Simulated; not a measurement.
# BN: a test of stability by relaxation, part 2 of 3

Aim: for BN, break the symmetry and see whether a relaxation comes back and disturb the structure and relax it again.

DFT PBEsol, scalar-relativistic, plane waves, PAW.

## (6) The reference: the undisturbed cell on the scan's mesh

The input, input.yaml:

```yaml
crystal:
  lattice:
    - [-2.5410113138, 0.0, 0.0]
    - [0.0, 0.0, -4.2032955032]
    - [0.0, -4.4011606982, 0.0]
  atoms:
    - { symbol: B, position: [1.0, 0.0002670038, 0.3333333333] }
    - { symbol: B, position: [0.5, 0.0002670038, 0.8333333333] }
    - { symbol: B, position: [0.5, 0.5002670038, 0.1666666667] }
    - { symbol: B, position: [0.0, 0.5002670038, 0.6666666667] }
    - { symbol: "N", position: [1.0, 0.3747329962, 0.3333333333] }
    - { symbol: "N", position: [0.5, 0.3747329962, 0.8333333333] }
    - { symbol: "N", position: [0.5, 0.8747329962, 0.1666666667] }
    - { symbol: "N", position: [0.0, 0.8747329962, 0.6666666667] }
basis:
  ecutwfc: 420
kpoints:
  mp_grid: { grid: [8, 6, 6] }
hamiltonian:
  xc: pbesol
scf:
  occupations: { method: gaussian, width: 0.05 }
output:
  forces: true
  stress: true
  eigenvalues: true
  write_density: true
  write_potential: true
  elf: true
  volumetric_format: npy
```

The run is started by

```
$ dft run input.yaml --threads 1 --pin off --max-ram 2560MiB --backend cpu --events-out ev --progress --plain --runs-dir out
```

The program printed:

```text
Warning: RAYON_NUM_THREADS=1 ignored (pool sized by the plan → 1); use --threads N
Engine: dft, x86_64-unknown-linux-gnu
Pseudopotentials: kind: paw
Pseudopotential: B, paw, valence charge 3, recommended cutoff 420 eV (normal), B.paw
Pseudopotential: N, paw, valence charge 5, recommended cutoff 420 eV (normal), N.paw
Functional definition: PBEsol
  exchange = pbesol_x
  correlation = pbesol_c
Crystal: 8 atoms, lattice volume = 47.007 Å³
Basis set: ecut = 420 eV, 925 PW (Γ), exchange–correlation on 36×60×60 points (8 copies of the dense FFT grid, shifted against one another)
Bands: 24, of which v1, the nominal top of the filled ones, is band 16 counted from 1 (15 counted from 0)
Symmetry: 8 space group operations
Space group: P63mc (ITA 186), of the structure as read, at distance tolerance 3.6e-5 Å
k-points: 80 of 288 (time reversal used)
Non-local potential: B, projectors of the file, l = 0: 2, l = 1: 2, l = 2: 1
Non-local potential: N, projectors of the file, l = 0: 2, l = 1: 2, l = 2: 1
PAW form: soft (Blöchl's): semilocal exchange-correlation on the pseudo side does not see the compensation charge
PAW frozen core: B, regenerated for the run's functional, and the local potential with it (the file was generated under x = pbe(κ = 0.804, μ = 0.2195149727645171), c = pbe(β = 0.06672455060314922))
PAW frozen core: N, regenerated for the run's functional, and the local potential with it (the file was generated under x = pbe(κ = 0.804, μ = 0.2195149727645171), c = pbe(β = 0.06672455060314922))
PAW one-centre angular grid: B, 110 points (default); XC on 64 Gauss nodes
PAW one-centre angular grid: N, 110 points (default); XC on 64 Gauss nodes
Initial density: superposition of atomic densities (neutral atoms: chi_scale 0, normalization atom), corrected by the library's trained network
Initial wavefunctions: pseudopotential atomic-orbital guess
Functional: x = pbesol(κ = 0.804, μ = 0.12345679012345678), c = pbesol(β = 0.046)
SCF iter   1: F=—  HF=-2135.225804 eV  |F-HF|=—  |Δ(HF+E_count)|=         —  Δρ=1.17e-2  dr2=4.96e-2  ethr=1.77e-3  ⟨swp⟩=5.9  Hψ=9159  notcnv=0  defer=12
preconditioner: auto → none  [insulator: Δε(μ)=4.933 eV  Ē_g=17.550 eV  σ=0.050 eV  W_gap=1.00  n_scr=10 (ndim 8)  ℏωp=30.6 eV  f_vac=0.000  D(μ)=0.00/eV (n_scr^D=0)  ε∞_Penn≈4.0]
SCF iter   2: F=—  HF=-2135.211117 eV  |F-HF|=—  |Δ(HF+E_count)|=   1.47e-2  Δρ=3.35e-3  dr2=3.89e-3  ethr=1.55e-4  ⟨swp⟩=2.2  Hψ=3862  notcnv=0  defer=263
SCF iter   3: F=—  HF=-2135.210028 eV  |F-HF|=—  |Δ(HF+E_count)|=   1.09e-3  Δρ=1.00e-3  dr2=3.03e-4  ethr=1.22e-5  ⟨swp⟩=2.1  Hψ=2739  notcnv=0  defer=263
SCF iter   4: F=—  HF=-2135.209990 eV  |F-HF|=—  |Δ(HF+E_count)|=   3.80e-5  Δρ=1.17e-4  dr2=2.18e-6  ethr=9.48e-7  ⟨swp⟩=2.6  Hψ=3007  notcnv=0  defer=263
SCF iter   5: F=—  HF=-2135.210121 eV  |F-HF|=—  |Δ(HF+E_count)|=   1.31e-4  Δρ=1.74e-5  dr2=9.71e-8  ethr=3.13e-10  ⟨swp⟩=11.0  Hψ=13504  notcnv=0
SCF iter   6: F=-2135.210121 eV  HF=-2135.210121 eV  |F-HF|=2.06e-10  |Δ(HF+E_count)|=   1.76e-8  Δρ=1.61e-6  dr2=7.14e-10  ethr=3.03e-10  ⟨swp⟩=5.2  Hψ=10001  notcnv=0
SCF 1 converged in 6 iterations: F = -2135.210121 eV  dr2 = 7.14e-10
SCF converged after 6 iterations
Free energy (F): -2135.210121 eV
Harris-Foulkes:  -2135.210121 eV  (|F-HF|=2.06e-10)
Internal energy: -2135.210121 eV  (E = F + TS)
E sigma→0 (E₀):  -2135.210121 eV
Fermi energy:    13.900657 eV
--- Per-component energies (eV) ---
  E_band       = 105.480872
  E_kinetic    = 741.400530
  E_local      = -699.272971  (includes V_loc(G=0)·N_el)
  E_nonlocal   = 227.093128
  E_hartree    = 194.969049
  E_xc         = -371.110822
  E_vxc        = -463.314379  (∫ρ·V_xc dr)
  E_paw        = -794.296992  (= ΣΔE_a)
  E_vpaw       = -90.363478  (= ΣTr[D̂ρ^β])
  E_aug_tail   = 0.000397  (compensation charges beyond the density's cutoff)
  E_ewald      = -1434.163678
  E_core_change = 0.171239  (= ΣΔE_core)
  E_smearing   = -0.000000  (= −TS)
  E_closure    = -0.000000  (closes the sum)
  Σ components = -2135.210121   (vs F -2135.210121, Δ=0.00e0)
--- Forces (eV/Å), atoms counted from 1 ---
  atom   1  B     -0.00000000     0.00017018     0.00001267
  atom   2  B      0.00000000     0.00017018     0.00001267
  atom   3  B     -0.00000000    -0.00017018     0.00001267
  atom   4  B     -0.00000000    -0.00017018     0.00001267
  atom   5  N      0.00000000     0.00016834    -0.00000685
  atom   6  N      0.00000000     0.00016834    -0.00000685
  atom   7  N      0.00000000    -0.00016834    -0.00000685
  atom   8  N     -0.00000000    -0.00016834    -0.00000685
  max |Σ_I F_I| component: 2.33e-5 eV/Å
--- Stress (GPa, compression-positive) ---
        0.001301       0.000000      -0.000000
        0.000000      -0.010747       0.000000
        0.000000       0.000000      -0.006865
  P = ⅓ Tr σ = -0.0054 GPa (-0.054 kbar)
--- Band table (eV; the first three rows and the last of 80) ---
  k-point 0: bands = ["-9.1136", "-4.9442", "-4.8839", "-3.6659", "0.3158", "1.7930", "3.5050", "4.3925", "6.3311", "6.8735", "9.2322", "9.2322", "9.2442", "11.0981", "11.3787", "11.3787", "17.9669", "19.2121", "19.7183", "19.7183", "19.9527", "20.9127", "21.9387", "22.1328"]
  k-point 1: bands = ["-8.9608", "-5.6742", "-4.7663", "-3.3632", "0.4671", "1.9873", "3.6021", "4.3719", "6.4730", "7.5420", "8.5330", "8.9444", "9.3651", "10.8007", "10.9505", "11.2206", "18.0334", "19.4505", "19.4662", "20.0249", "20.2191", "21.3994", "21.9275", "22.6376"]
  k-point 2: bands = ["-8.5075", "-6.7884", "-4.4296", "-3.4557", "0.9153", "2.5653", "3.0955", "5.8131", "6.8501", "6.8841", "8.2701", "8.6946", "9.3772", "9.7110", "10.4937", "10.7842", "18.2421", "19.0194", "20.1231", "20.5987", "20.7497", "21.8216", "22.2514", "22.8830"]
  k-point 79: bands = ["-4.1880", "-4.1880", "-4.1880", "-4.1880", "1.2406", "1.2406", "1.2406", "1.2406", "7.5633", "7.5633", "7.5633", "7.5633", "7.7646", "7.7646", "7.7646", "7.7646", "17.8457", "17.8457", "17.8457", "17.8457", "21.3554", "21.3554", "21.3554", "21.3554"]
```

Wall time 8.5 s (1 thread of Intel Xeon Platinum 8375C at 2.90GHz (Ice Lake), shared host); peak memory 0.42 GiB.

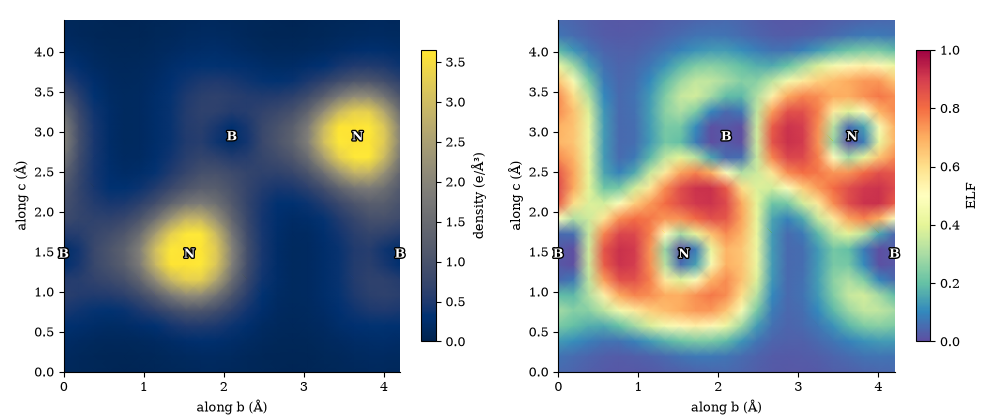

Density (left) and ELF (right) in a lattice plane of the grid's cell (edges 4.20 and 4.40 Å, at 0.000 of the third edge), which holds B and N. Only atoms in the plane are labelled. Both are smooth fields of the valence electrons: close to the nuclei they are not physical.

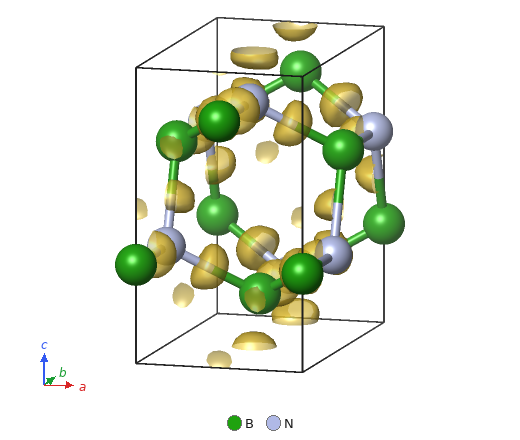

Surface of ELF = 0.85, drawn in one cell.

Maxima of ELF outside the ion cores: 0.92 on the B–N line, 0.8 Å from B.

The cell is repeated 2 times, 8 atoms in all. The reference gives a free energy of -2135.2101 eV, pressure -0.01 GPa, largest force 0.000 eV/Å and gap on the mesh 5.04 eV.

## (7) Changed: dispersion d3bjatm, lower_state_search off, accuracy high, ecutwfc left out

input.yaml, as its differences from that of step 6:

```diff
@@ -14,4 +14,2 @@
     - { symbol: "N", position: [0.0, 0.8747329962, 0.6666666667] }
-basis:
-  ecutwfc: 420
 kpoints:
@@ -20,11 +18,10 @@
   xc: pbesol
+  dispersion: d3bjatm
 scf:
   occupations: { method: gaussian, width: 0.05 }
+  lower_state_search: "off"
 output:
   forces: true
+  eigenvalues: true
   stress: true
-  eigenvalues: true
-  write_density: true
-  write_potential: true
-  elf: true
-  volumetric_format: npy
+accuracy: high
```

The run is started by

```
$ dft run input.yaml --threads 1 --pin off --max-ram 2560MiB --backend cpu --events-out ev --progress --plain --runs-dir out
```

The program printed (excerpt; [...] marks lines left out):

```text
Warning: RAYON_NUM_THREADS=1 ignored (pool sized by the plan → 1); use --threads N
[...]
[... 4 set-up lines as earlier in the session ...]
[...]
Crystal: 8 atoms, lattice volume = 47.007 Å³
[...]
  atom   5  N     -0.00000000     0.00017015     0.00036216
  atom   6  N     -0.00000000     0.00017015     0.00036216
  atom   7  N      0.00000000    -0.00017015     0.00036216
  atom   8  N      0.00000000    -0.00017015     0.00036216
[...]
--- Stress (GPa, compression-positive) ---
       -3.007629       0.000000       0.000000
        0.000000      -3.019653       0.000000
        0.000000       0.000000      -3.015692
  P = ⅓ Tr σ = -3.0143 GPa (-30.143 kbar)
--- Band table (eV; the first three rows and the last of 80) ---
[... band rows left out ...]
[...]
```

Wall time 8.5 s (1 thread of Intel Xeon Platinum 8375C at 2.90GHz (Ice Lake), shared host); peak memory 0.42 GiB.

```tsv
run	ending	energy change	pressure (GPa)	gap (eV)	force (eV/Å)	cycles	time
step 6	converged	0	0.0	5.04	0.00	6	8.5 s
variant	converged	-126.3 meV/atom (offset of the dispersion model)	-3.0	5.04	0.00	7	8.5 s
```

Changing the dispersion term, search for lower states and accuracy level moves the energy by -126.3 meV/atom, and the pressure goes from 0.0 to -3.0 GPa.

## (8) The disturbance

Atom 2 moved 0.75 Å. Displacements in the unstrained cell, with the mean shift removed:

```tsv
atom	ux (Å)	uy (Å)	uz (Å)
B1	0.070	0.063	0.003
B2	-0.487	-0.440	-0.018
B3	0.070	0.063	0.003
B4	0.070	0.063	0.003
N5	0.070	0.063	0.003
N6	0.070	0.063	0.003
N7	0.070	0.063	0.003
N8	0.070	0.063	0.003
```

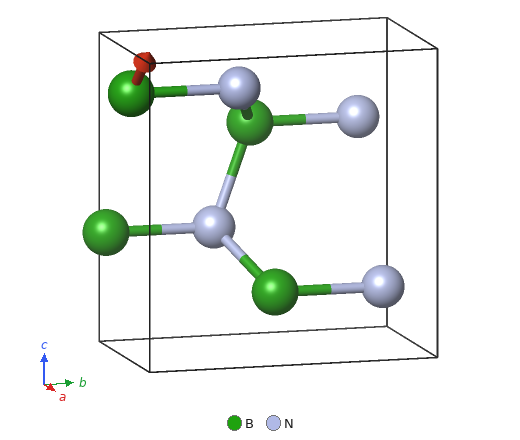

The displacements as arrows, enlarged. Each atom of the cell is drawn once.

## (9) The disturbed cell, one point

The input, input.yaml:

```yaml
crystal:
  lattice:
    - [-2.5410113138, 0.0, 0.0]
    - [0.0, 0.0, -4.2032955032]
    - [0.0, -4.4011606982, 0.0]
  atoms:
    - { symbol: B, position: [0.9726249461, -0.0003396291, 0.3190642211] }
    - { symbol: B, position: [0.6916253776, 0.0045134341, 0.9332171186] }
    - { symbol: B, position: [0.4726249461, 0.4996603709, 0.1523975545] }
    - { symbol: B, position: [-0.0273750539, 0.4996603709, 0.6523975545] }
    - { symbol: "N", position: [0.9726249461, 0.3741263633, 0.3190642211] }
    - { symbol: "N", position: [0.4726249461, 0.3741263633, 0.8190642211] }
    - { symbol: "N", position: [0.4726249461, 0.8741263633, 0.1523975545] }
    - { symbol: "N", position: [-0.0273750539, 0.8741263633, 0.6523975545] }
basis:
  ecutwfc: 420
kpoints:
  mp_grid: { grid: [8, 6, 6] }
hamiltonian:
  xc: pbesol
scf:
  occupations: { method: gaussian, width: 0.05 }
output:
  forces: true
  stress: true
  eigenvalues: true
```

The run is started by

```
$ dft run input.yaml --threads 1 --pin off --max-ram 2560MiB --backend cpu --events-out ev --progress --plain --runs-dir out
```

The program printed (excerpt; [...] marks lines left out):

```text
Warning: RAYON_NUM_THREADS=1 ignored (pool sized by the plan → 1); use --threads N
[...]
[... 4 set-up lines as earlier in the session ...]
[...]
Crystal: 8 atoms, lattice volume = 47.007 Å³
[...]
  atom   5  N     -0.04819771     0.49074434    -0.33488919
  atom   6  N     -2.27374476    -2.57468214     0.25574402
  atom   7  N      3.30819927    -8.89774255     5.26660138
  atom   8  N      1.38460490    -0.59371480     1.54856591
[...]
--- Stress (GPa, compression-positive) ---
       28.793843       0.916941      18.263752
        0.916958      19.734240      -8.908108
       18.263749      -8.908098      12.171077
  P = ⅓ Tr σ = 20.2331 GPa (202.331 kbar)
--- Band table (eV; the first three rows and the last of 148) ---
[... band rows left out ...]
[...]
```

It took 12 s on 1 thread of Intel Xeon Platinum 8375C at 2.90GHz (Ice Lake), shared host; peak memory 0.48 GiB.

## (10) Changing settings: dispersion d4, accuracy low, ecutwfc left out

input.yaml, as its differences from that of step 9:

```diff
@@ -14,4 +14,2 @@
     - { symbol: "N", position: [-0.0273750539, 0.8741263633, 0.6523975545] }
-basis:
-  ecutwfc: 420
 kpoints:
@@ -20,2 +18,3 @@
   xc: pbesol
+  dispersion: d4
 scf:
@@ -24,3 +23,4 @@
   forces: true
+  eigenvalues: true
   stress: true
-  eigenvalues: true
+accuracy: low
```

The run is started by

```
$ dft run input.yaml --threads 1 --pin off --max-ram 2560MiB --backend cpu --events-out ev --progress --plain --runs-dir out
```

The program printed:

```text
Warning: RAYON_NUM_THREADS=1 ignored (pool sized by the plan → 1); use --threads N
[... 7 set-up lines as earlier in the session ...]
Crystal: 8 atoms, lattice volume = 47.007 Å³
Basis set: ecut = 420 eV, 925 PW (Γ), exchange–correlation on 36×60×60 points (8 copies of the dense FFT grid, shifted against one another)
Bands: 24, of which v1, the nominal top of the filled ones, is band 16 counted from 1 (15 counted from 0)
[... 1 set-up line as earlier in the session ...]
Space group: P1 (ITA 1), of the structure as read, at distance tolerance 3.6e-5 Å
k-points: 148 of 288 (time reversal used)
[... 10 set-up lines as earlier in the session ...]
SCF iter   1: F=—  HF=-2131.114193 eV  |F-HF|=—  |Δ(HF+E_count)|=         —  Δρ=2.24e-2  dr2=2.14e-1  ethr=1.77e-3  ⟨swp⟩=6.1  Hψ=17466  notcnv=0  defer=94
preconditioner: auto → none  [insulator: Δε(μ)=1.003 eV  Ē_g=16.881 eV  σ=0.050 eV  W_gap=1.00  n_scr=10 (ndim 8)  ℏωp=30.6 eV  f_vac=0.000  D(μ)=0.00/eV (n_scr^D=0)  ε∞_Penn≈4.3]
SCF iter   2: F=—  HF=-2131.052702 eV  |F-HF|=—  |Δ(HF+E_count)|=   6.15e-2  Δρ=7.57e-3  dr2=1.26e-2  ethr=6.68e-4  ⟨swp⟩=2.5  Hψ=6203  notcnv=0  defer=393
SCF iter   3: F=—  HF=-2131.048807 eV  |F-HF|=—  |Δ(HF+E_count)|=   3.90e-3  Δρ=2.10e-3  dr2=6.58e-4  ethr=3.93e-5  ⟨swp⟩=2.6  Hψ=5357  notcnv=0  defer=245
automatic band count: iteration 3 solves 23 bands in place of 24: the levels show a gap, and the empty bands left out lie too high to hold charge; the band table lists the bands solved (type scf.n_extra_bands for more)
SCF iter   4: F=—  HF=-2131.048703 eV  |F-HF|=—  |Δ(HF+E_count)|=   1.04e-4  Δρ=2.85e-4  dr2=1.88e-5  ethr=2.06e-6  ⟨swp⟩=2.6  Hψ=5173  notcnv=0  defer=245
SCF iter   5: F=—  HF=-2131.048621 eV  |F-HF|=—  |Δ(HF+E_count)|=   8.20e-5  Δρ=7.50e-5  dr2=1.86e-6  ethr=5.87e-8  ⟨swp⟩=2.0  Hψ=4783  notcnv=0  defer=245
SCF iter   6: F=-2131.048621 eV  HF=-2131.048621 eV  |F-HF|=2.17e-9  |Δ(HF+E_count)|=   2.44e-7  Δρ=1.58e-5  dr2=3.94e-8  ethr=3.13e-10  ⟨swp⟩=7.7  Hψ=17808  notcnv=0
SCF 1 converged in 6 iterations: F = -2131.048621 eV  dr2 = 3.94e-8
SCF converged after 6 iterations
Free energy (F): -2131.048621 eV
Harris-Foulkes:  -2131.048621 eV  (|F-HF|=2.17e-9)
Internal energy: -2131.048621 eV  (E = F + TS)
E sigma→0 (E₀):  -2131.048621 eV
Fermi energy:    13.788005 eV
--- Per-component energies (eV) ---
  E_band       = 102.419052
  E_kinetic    = 745.591163
  E_local      = -718.329736  (includes V_loc(G=0)·N_el)
  E_nonlocal   = 230.494324
  E_hartree    = 199.736902
  E_xc         = -371.362398
  E_vxc        = -463.569148  (∫ρ·V_xc dr)
  E_paw        = -795.088931  (= ΣΔE_a)
  E_vpaw       = -91.242023  (= ΣTr[D̂ρ^β])
  E_aug_tail   = 0.000396  (compensation charges beyond the density's cutoff)
  E_ewald      = -1421.204053
  E_disp       = -1.057527  (pairwise vdW)
  E_core_change = 0.171239  (= ΣΔE_core)
  E_smearing   = -0.000000  (= −TS)
  E_closure    = -0.000000  (closes the sum)
  Σ components = -2131.048621   (vs F -2131.048621, Δ=0.00e0)
--- Forces (eV/Å), atoms counted from 1 ---
  atom   1  B     -1.01436281    -5.48614081    -0.82956979
  atom   2  B     -1.55390063    17.07428031    -5.55298908
  atom   3  B      0.01694457     0.65920798     0.44287466
  atom   4  B      0.17518795    -0.68035731    -0.78547840
  atom   5  N     -0.04879279     0.48626869    -0.33508789
  atom   6  N     -2.26785965    -2.56647825     0.23983637
  atom   7  N      3.29746171    -8.90326306     5.26738975
  atom   8  N      1.39534977    -0.58347485     1.55298033
  max |Σ_I F_I| component: 4.41e-5 eV/Å
--- Stress (GPa, compression-positive) ---
       25.881217       1.023151      18.228140
        1.023168      16.860429      -8.908152
       18.228137      -8.908143       9.352866
  P = ⅓ Tr σ = 17.3648 GPa (173.648 kbar)
--- Band table (eV; the first three rows and the last of 148) ---
  k-point 0: bands = ["-9.9397", "-6.2139", "-4.4962", "-3.0633", "-0.1980", "1.8276", "2.8857", "4.6357", "5.7612", "6.4559", "7.9106", "8.5684", "10.2332", "10.6620", "11.4306", "13.4698", "14.7007", "17.8677", "19.0968", "20.1494", "20.4185", "20.9152", "21.1897"]
  k-point 1: bands = ["-9.8551", "-6.2989", "-4.9009", "-2.7795", "-0.1466", "1.9302", "3.5005", "4.1301", "5.7516", "7.0333", "7.7955", "8.4517", "9.9723", "10.1631", "11.2776", "13.4780", "14.5921", "18.0605", "19.2000", "20.2355", "20.4935", "21.1130", "21.4368"]
  k-point 2: bands = ["-9.6581", "-6.6316", "-5.2260", "-2.6699", "0.0087", "2.7964", "3.2104", "4.7114", "6.0176", "6.5914", "7.9827", "8.6452", "9.0097", "9.5172", "10.9350", "13.4552", "14.4574", "18.4914", "19.4373", "20.0878", "20.7282", "21.3948", "22.2283"]
  k-point 147: bands = ["-6.8278", "-4.7149", "-3.6548", "-2.6031", "-1.0385", "0.6220", "1.3677", "2.6045", "5.4421", "6.5836", "7.2275", "7.4772", "7.5600", "8.4356", "9.0802", "10.8596", "14.4381", "17.0732", "17.8255", "18.6177", "19.3470", "20.3231", "20.6297"]
```

It took 16 s on 1 thread of Intel Xeon Platinum 8375C at 2.90GHz (Ice Lake), shared host; peak memory 0.47 GiB.

```tsv
run	ending	energy change	pressure (GPa)	gap (eV)	force (eV/Å)	cycles	time
step 9	converged	0	20.2	0.62	18.00	6	12 s
variant	converged	-132.2 meV/atom (offset of the dispersion model)	17.4	0.62	18.02	6	16 s
```

Changing the dispersion term moves the energy by -132.2 meV/atom, and the pressure goes from 20.2 to 17.4 GPa and the largest force goes from 18.00 to 18.02 eV/Å. The dispersion term adds attraction between atoms and pulls the pressure down.

(Continued in part 3 of 3.)
